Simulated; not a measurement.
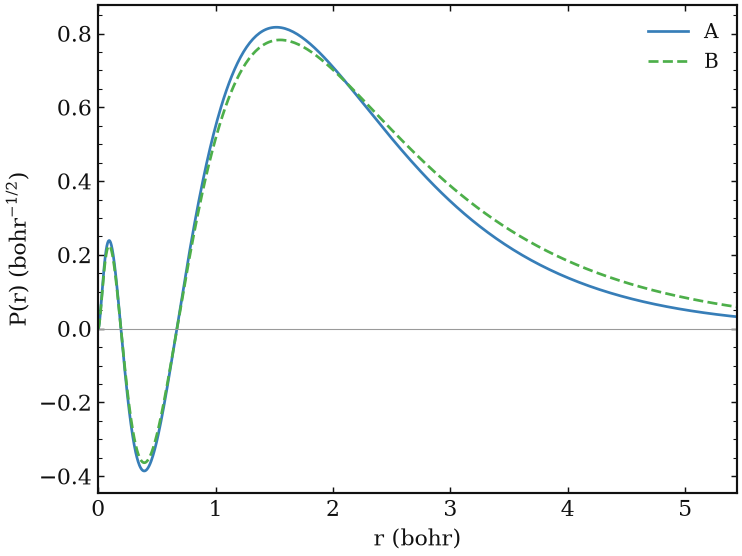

Two charge states of krypton were computed: Kr in [Ar] 3d10 4s2 4p6; Kr⁺ in [Ar] 3d10 4s2 4p5. Theory: scalar-relativistic Kohn-Sham, PBEsol, spin-unpolarised, spherical densities, point nucleus (computed with the in-house radial solver).

The plot shows P(r) = r R(r) of the 4p orbital in both runs (large components where relativistic).

Assign A and B.

A is Kr⁺ in [Ar] 3d10 4s2 4p5 (⟨r⟩ = 1.83 bohr, eigenvalue −19.5 eV); B is Kr in [Ar] 3d10 4s2 4p6 (⟨r⟩ = 1.94 bohr, eigenvalue −9.24 eV). Fewer electrons screen less, so the orbital shrinks.

Of two timed runs behind this, the shorter needed 0.09 s of wall time and the longer 0.1 s, on one thread (processor not recorded).
